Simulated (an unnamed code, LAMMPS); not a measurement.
# Settings and their price: glassy 62P2O5-14Al2O3-24BaO (mol %) (160 atoms)

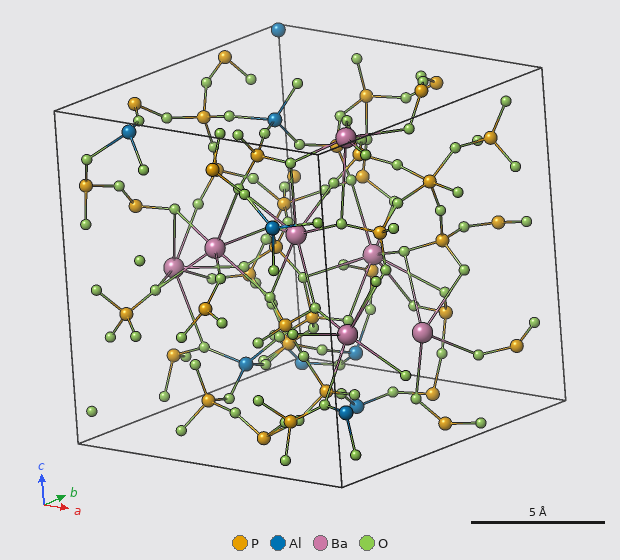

The cell (phosphorus orange, aluminium blue, barium pink, oxygen green). Bonds to atoms that aren't drawn are left out. Some periodic images of atoms are drawn too.

Density of this cell: 2.99 g/cm³. The cell holds 160 atoms: 36 P, 8 Al, 7 Ba and 109 O. Cell: a = 13.082 Å, b = 13.082 Å, c = 13.082 Å, α = 90.0°, β = 90.0°, γ = 90.0°. 160 atoms (36 P, 8 Al, 7 Ba, 109 O) placed at random at 2.92 g/cm³, melted at 4000 K for 10 ps at fixed volume with the Morse and Coulomb pair potential with partial charges (Pedone, Malavasi, Menziani, Cormack and Segre, J. Phys. Chem. B 110, 11780 (2006)). Quenched from 4000 K to 300 K at 1000 K/ps and fixed volume, held 10 ps at zero pressure.

Geometry: as built.

Reference run: Kohn-Sham DFT, PBE, PAW (set soft_2), plane waves (unnamed code), cutoff 420 eV, Γ point, fixed occupations.

- r.m.s. force component: 1.535 eV/Å
- pressure: 2.567 GPa
- gap (highest filled to lowest empty level): 0.8794 eV
- SCF cycles: 11
- time: 1.7 min on 4 threads of Arm Neoverse V1, shared host

**Question.** The same geometry is run again with each of these changes. How far do the results move, and how long does each run take?
- functional HSE06
- functional r2SCAN (500 eV)
- functional LDA
- functional PBE0
- functional PBEsol

Each row is set against the plane-wave reference (Kohn-Sham DFT, PBE, PAW (set soft_2), plane waves; r.m.s. force component 1.53 eV/Å). Times are for 4 threads of Arm Neoverse V1, shared host. The reference's time includes grids, which some other runs skip.

```csv
run,"Δ force, r.m.s. (meV/Å)",share of r.m.s. force (%),Δ pressure (GPa),Δ gap (eV),cycles,time,host memory (GiB)
reference,-,-,-,-,11,1.7 min,3.6
functional HSE06,333,21.7,-5.62,1.65,19,26 min,10
functional r2SCAN (500 eV),245,16.0,-5.13,0.574,11,2.8 min,6.7
functional LDA,237,15.4,-7.27,0.0169,11,87 s,3.4
functional PBE0,336,21.9,-5.70,2.43,20,27 min,10
functional PBEsol,84.0,5.47,-3.05,0.0189,11,88 s,3.6
```

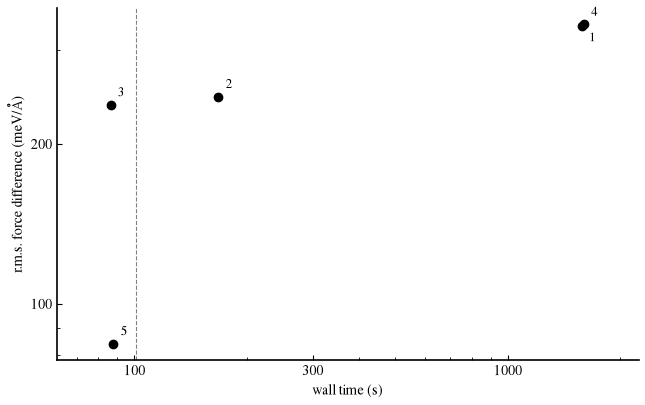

Force difference from the reference against wall time; the dashed line marks the reference's time. Points: 1 functional HSE06; 2 functional r2SCAN (500 eV); 3 functional LDA; 4 functional PBE0; 5 functional PBEsol.

Among the changes of functional, dispersion, potentials or spin set against this reference, functional PBE0 moves the forces most, by 336 meV/Å r.m.s. (22 %). The gap changes by +1.65 eV with HSE06. 

[Logs are printed without paths, hosts, clocks, repeated set-up lines and the standing remarks that a program may print on its own settings, such as how far it seeks lower states.]

[Hosts, paths, dates, database ids (printed as entryN), source tags and the programs' standing remarks are cut or masked in the printed files.]
